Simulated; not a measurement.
# How the lattice of Be₂B takes up heat

Be₂B in the cubic space group Fm3̄m, a = 4.553 Å. The phonons behind the curve were computed with PBEsol by linear response on a 4 × 4 × 4 mesh of wavevectors (a plane-wave cutoff of 420 eV and 16 × 16 × 16 k-points), at the computed lattice constants.

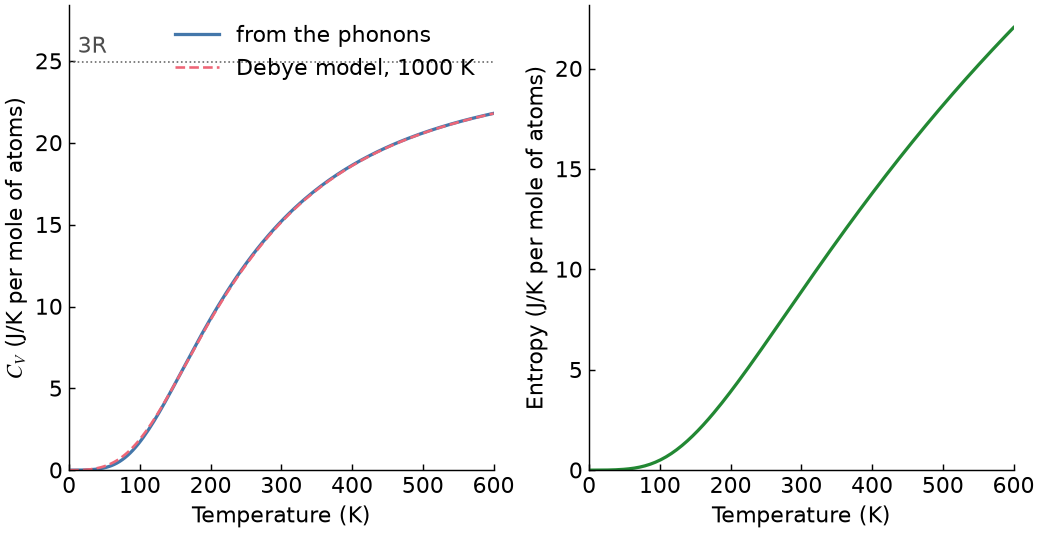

At 300 K the heat capacity is 15.2 J/K per mole of atoms, 61 % of the classical 3R = 24.9. Half of 3R is reached at 248 K. The highest phonon frequency is 721 cm⁻¹, which corresponds to 1037 K: far below that temperature the stiffest modes are hardly excited. The dashed line is a Debye model with 1000 K, taken from the second moment of the spectrum. It departs most near 82 K, where it is 0.2 J/K higher than the sum over the computed modes. The vibrational entropy at 300 K is 8.9 J/K per mole of atoms. The calculation is harmonic and at constant volume, so a measured heat capacity at constant pressure lies somewhat higher at high temperature.

The run (DFPT phonons, PBEsol, Be2B, 3 atoms, k-mesh 16×16×16, cutoff 420 eV, q-mesh 4×4×4) took 3.5 min on 4 threads of Arm Neoverse N1, shared host.
